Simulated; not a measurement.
## Moving the knobs of a GW run on LaBiS2O (P4/nmm)

A base run on LaBiS2O (P4/nmm), then changed inputs.

Program: an electronic-structure code. Level of theory: G0W0 on LDA, plane waves, PAW. Results are calculated unless marked as measured.

## (1) Set-up

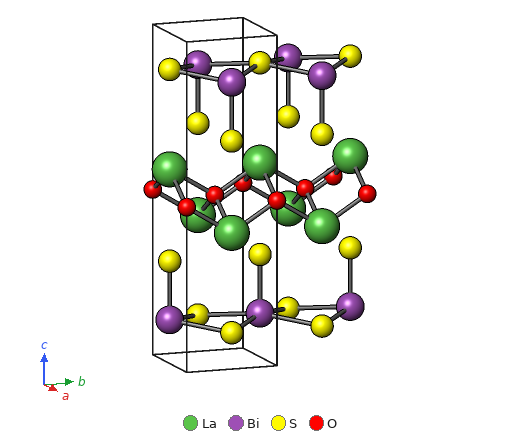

The cell as given, slightly off an axis (lanthanum green, bismuth purple, sulfur yellow, oxygen red). 1×2×1 cells are drawn. Some periodic images of atoms are drawn too.

The cell and positions are those that the Materials Project relaxed with its own functionals (PBE, PBE+U or r2SCAN), kept fixed. Spin-orbit coupling is left out unless a step names it. The default PAW set here is soft_2. Its files were made with PBE.

## (2) The base run: 4×4×2 mesh, 176 empty bands, screening to 48 eV

Now the one-shot GW correction: screening in the RPA, then the self-energy of the levels asked for.

input.yaml reads:

```yaml
crystal:
  lattice:
    - [4.055497, 0.0, 0.0]
    - [0.0, 4.055497, 0.0]
    - [0.0, 0.0, 14.173265]
  atoms:
    - { symbol: La, position: [0.5, 0.0, 0.587742] }
    - { symbol: La, position: [0.0, 0.5, 0.412258] }
    - { symbol: Bi, position: [0.0, 0.5, 0.867775] }
    - { symbol: Bi, position: [0.5, 0.0, 0.132225] }
    - { symbol: S, position: [0.5, 0.0, 0.89002] }
    - { symbol: S, position: [0.0, 0.5, 0.10998] }
    - { symbol: S, position: [0.0, 0.5, 0.690201] }
    - { symbol: S, position: [0.5, 0.0, 0.309799] }
    - { symbol: O, position: [0.0, 0.0, 0.5] }
    - { symbol: O, position: [0.5, 0.5, 0.5] }
kpoints:
  mp_grid: { grid: [4, 4, 2] }
hamiltonian:
  xc: lda
scf:
  occupations: { method: fixed }
gw:
  n_empty_bands: 176
  ecut_chi: 48
  qp_bands: [v3, c3]
  qp_kpoints: band_edges
  screening: { model: contour_deformation }
```

On the command line:

```bash
dft run input.yaml --threads 3 --pin off --max-ram 92160MiB --backend cuda --events-out ev --progress --plain --runs-dir out --devices 1 --max-vram 13GiB
```

Numbers of over 12 decimals in the logs are rounded to 6 here.

What it wrote:

```text
GPUs: using 1 of 1 available (devices: 1).
Engine: dft, x86_64-unknown-linux-gnu
Pseudopotentials: kind: paw
Pseudopotential: La, paw, valence charge 11, recommended cutoff 420 eV (normal), La.paw
Pseudopotential: Bi, paw, valence charge 15, recommended cutoff 420 eV (normal), Bi.paw
Pseudopotential: S, paw, valence charge 6, recommended cutoff 420 eV (normal), S.paw
Pseudopotential: O, paw, valence charge 6, recommended cutoff 420 eV (normal), O.paw
Functional definition: SPW92
  exchange = slater_x
  correlation = pw_c
device memory: the entry about to start is reckoned to put 3.1 GiB on a device that reports 48.7 GiB free (of which the cap on the GPU budget leaves the run 13.0 GiB)
GPU FFT provider: cuFFT
GPU libraries: cuBLAS 13.8.2, cuFFT 12.4.0, cuSOLVER 12.3.4
Crystal: 10 atoms, lattice volume = 233.108 Å³
Basis set: ecut = 420 eV, 4575 PW (Γ)
Bands: 54, of which v1, the nominal top of the filled ones, is band 44 counted from 1 (43 counted from 0)
Symmetry: 16 space group operations
Space group: P4/nmm (ITA 129), of the structure as read, at distance tolerance 6.2e-5 Å
k-points: 12 of 32
Non-local potential: La, projectors of the file, l = 0: 3, l = 1: 2, l = 2: 2, l = 3: 3
Non-local potential: Bi, projectors of the file, l = 0: 2, l = 1: 2, l = 2: 2, l = 3: 2
Non-local potential: S, projectors of the file, l = 0: 2, l = 1: 2, l = 2: 2
Non-local potential: O, projectors of the file, l = 0: 2, l = 1: 2, l = 2: 1
PAW form: soft (Blöchl's): semilocal exchange-correlation on the pseudo side does not see the compensation charge
PAW frozen core: La, regenerated for the run's functional, and the local potential with it (the file was generated under x = pbe(κ = 0.804, μ = 0.219515), c = pbe(β = 0.066725))
PAW frozen core: Bi, regenerated for the run's functional, and the local potential with it (the file was generated under x = pbe(κ = 0.804, μ = 0.219515), c = pbe(β = 0.066725))
PAW frozen core: S, regenerated for the run's functional, and the local potential with it (the file was generated under x = pbe(κ = 0.804, μ = 0.219515), c = pbe(β = 0.066725))
PAW frozen core: O, regenerated for the run's functional, and the local potential with it (the file was generated under x = pbe(κ = 0.804, μ = 0.219515), c = pbe(β = 0.066725))
PAW one-centre angular grid: La, 590 points (default); XC on 64 Gauss nodes
PAW one-centre angular grid: Bi, 590 points (default); XC on 64 Gauss nodes
PAW one-centre angular grid: S, 110 points (default); XC on 64 Gauss nodes
PAW one-centre angular grid: O, 110 points (default); XC on 64 Gauss nodes
Initial density: superposition of atomic densities (neutral atoms: chi_scale 0, normalization atom), corrected by the library's trained network
Initial wavefunctions: pseudopotential atomic-orbital guess
[...]
bands read: the sum over 220 bands ends inside a degenerate multiplet in 2 slots, whose members it reads at an even weight; the widest, k=0: bands 220 to 221 (counted from 1) at 1/2 each
  gw.qp_kpoints: band_edges: 8 of 12 stored k-points solved, in 1 pass; an edge of the gap read off the rows below is read off those points alone
    valence top: of the k-points left out ik 9 came nearest to being solved in a further pass, in band 43 (counted from 1, as in the quasiparticle table): it holds the edge there only if its correction is more favourable than any solved in that band by at least 0.632 eV; those differ by 0.349 eV
    conduction bottom: of the k-points left out ik 9 came nearest to being solved in a further pass, in band 45 (counted from 1, as in the quasiparticle table): it holds the edge there only if its correction is more favourable than any solved in that band by at least 2.132 eV; those differ by 1.589 eV
  `?` marks the rows in doubt; gw_qp.tsv's column doubts and the gw_qp event give each row's grounds
    ik  band        ε_KS         Σx   Σc(E_QP)       V_xc       Z   E_QP_lin       E_QP  E_QP is
     0    42      7.0443   -18.0370     2.9118   -15.1785  0.7045     7.0975     7.0977  root
     0    43      7.3996   -19.9150     3.2576   -16.7899  0.7124     7.5313     7.5320  root
     0    44      7.3996   -19.9150     3.2576   -16.7899  0.7124     7.5313     7.5320  root
     0    45     10.7580   -10.6608    -5.7714   -18.6338  0.7366    13.0133    12.9596  root
     0    46     11.0414   -10.3635    -4.0045   -15.5548  0.7343    12.2591    12.2283  root
     0    47     11.0848    -8.9290    -4.3891   -14.5419  0.7422    12.3326    12.3086  root
     1    42      7.0772   -19.3623     2.7181   -16.8966  0.7198     7.3274     7.3297  root
     1    43      7.3878   -19.9411     3.2752   -16.7945  0.7122     7.5157     7.5164  root
[...]
2    45      9.8021   -10.2036    -3.4583   -14.4455  0.7404    10.6613    10.5857  root ?
     2    46     10.2800   -10.4228    -3.5596   -14.7693  0.7263    11.1521    11.0669  root ?
     2    47     10.2898   -10.3974    -3.6560   -14.8457  0.7223    11.1400    11.0822  root ?
[...]
3    47     10.2527   -10.3315    -3.5925   -14.7162  0.7274    11.1344    11.0449  root ?
[...]
4    47      8.8551   -10.4510    -2.9706   -14.1689  0.7470     9.6790     9.6024  root ?
[...]
5    47      8.8569   -10.4643    -2.9692   -14.1806  0.7469     9.6813     9.6041  root ?
[...]
6    45      9.0365   -10.7933    -3.0592   -14.6042  0.7418     9.8549     9.7881  root ?
     6    46      9.1914   -11.0123    -3.0447   -14.8283  0.7355    10.0033     9.9628  root ?
[...]
7    42      6.8607   -22.0943     3.9484   -18.3539  0.7055     7.0668     7.0687  root
     7    43      6.9253   -17.2900     2.3104   -15.2001  0.7123     7.1437     7.1457  root
     7    44      6.9763   -18.2655     2.3257   -16.2231  0.7200     7.2566     7.2596  root
     7    45      9.0201   -10.7024    -3.0507   -14.4946  0.7423     9.8226     9.7616  root ?
     7    46      9.2292   -11.1781    -3.0448   -15.0026  0.7328    10.0562    10.0089  root ?
     7    47     10.8301   -10.4996    -4.0595   -15.7813  0.7376    12.0914    12.0524  root
[key lines of the parts left out:]
SCF converged after 8 iterations
Free energy (F): -40925.326831 eV
Fermi energy:    7.416934 eV
```

Run time: 19 s. Hardware: 1 × NVIDIA H100 80GB HBM3 (shared by 6 runs) with 3 threads of AMD EPYC 7R13 (Zen 3), shared host; peak memory 1.4 GiB; 35 s of CPU time.

In the SCF lines HF is the Harris–Foulkes energy and dr2 the Hartree energy of the density residual, in eV; the loop may stop once dr2 is under the threshold and the program's other checks hold. Hψ counts applications of the Hamiltonian.

This step gave:

- bands summed: 220
- RPA ε∞ on this mesh (eigenvalues): 7.714, 30.90, 30.90
- plane waves in the screening matrix: 181
- q-points in the mesh: 32
- G0W0 gap on the mesh: 1.031 eV
- k of the valence top: 0, -0.5, 0
- k of the conduction bottom: 0, -0.5, 0
- starting gap on the mesh: 0.8216 eV
- Z at the valence top: 0.7297
- Z at the conduction bottom: 0.7481
- least direct G0W0 gap on the computed points: 1.031 eV

The gap on the mesh goes from 0.82 eV to 1.03 eV, a correction of +0.21 eV. Between the two edge states, bare exchange in place of the xc potential would open the gap by 4.49 eV, and correlation takes back 4.29 eV.

## (3) Variant: static remainder

This step: G0W0 on LDA, plane waves, norm-conserving pseudopotentials.

input.yaml: that of step 2 with these lines changed.

```diff
@@ -20,2 +20,3 @@
   xc: lda
+  pseudopotentials: { kind: nc }
 scf:
@@ -23,4 +24,4 @@
 gw:
-  n_empty_bands: 176
-  ecut_chi: 48
+  n_empty_bands: 246
+  ecut_chi: 100
   qp_bands: [v3, c3]
@@ -28 +29,2 @@
   screening: { model: contour_deformation }
+  static_remainder: true
```

On the command line:

```bash
dft run input.yaml --threads 3 --pin off --max-ram 92160MiB --backend cpu --events-out ev --progress --plain --runs-dir out
```

What it wrote:

```text
Error: no pseudopotential record for La at <dir> Nothing was run.
  By this build's list the table `kind: nc`, `accuracy: standard` of `hamiltonian.pseudopotentials` has no La in this build's library.
Fix: take La from another table that serves this run, or name a record of your own for La alone.
  `kind`, and `accuracy` or `source` (`level` with this project's own files alone, `core` of norm-conserving files with no table named), under `hamiltonian.pseudopotentials` apply to every element of the deck. For LDA this build's library has files of La, which may not all serve this run, under
    kind: paw      source: jth
  To change La alone, name a record of the deck's `kind` under `hamiltonian.pseudopotentials.paw`, as `La: <path>` (`python -m dft.pseudopotential add <file.upf> <file.paw>` makes one from a UPF file).
  `python` is the interpreter of the environment that holds the engine's wheel, or a checkout's `.venv/bin/python`.
```

Elapsed: 0.06 s, on 3 threads; peak memory 0.072 GiB.

Against the base:

| setting | base | variant |
| --- | --- | --- |
| files | default PAW | norm-conserving |
| empty bands | 176 | 246 |
| screening cutoff (eV) | 48 | 100 |
| static remainder | - | true |

The program refused the input before any cycle.

The program's message: “Error: no pseudopotential record for La at <dir> Nothing was run.”

## (4) Results

* base: 1.03 eV, 19 s
* static remainder: refused, 0.06 s

**Reading.** Static remainder: the run ended as refused. All runs here use a coarse mesh and modest cutoffs; they test settings and are not final values. The 4×4×2 mesh is coarse for this cell (its supercell is 16 Å along the shortest edge). The RPA ε∞ on it, from the LDA start, is 7.71 and 30.90; such meshes misread the long-range screening, most where the gap is narrow. Where an edge is built on 6p states of lead, bismuth or thallium, scalar-relativistic gaps usually stand too wide, by a few tenths to over one eV. Empty 4f levels lie among the conduction bands. Their place in the start is unsure; it enters the screening, and the edge itself where they lie low. The many-body steps are scalar-relativistic: spin-orbit coupling is not in them.

[Paths, hosts, dates, memory and timing lines, banners, echoed tables and standing remarks are left out of the program output.]

[Logs are printed without paths, hosts, clocks, repeated set-up lines and the standing remarks that a program may print on its own settings, such as how far it seeks lower states.]

[Runs of the session that timed out or met a known fault of the program may be left out.]

[Cells called generated may have been cut or substituted from an entry of the Crystallography Open Database or the Materials Project.]

[Hosts, paths, dates, database ids (printed as entryN), source tags and the programs' standing remarks are cut or masked in the printed files.]
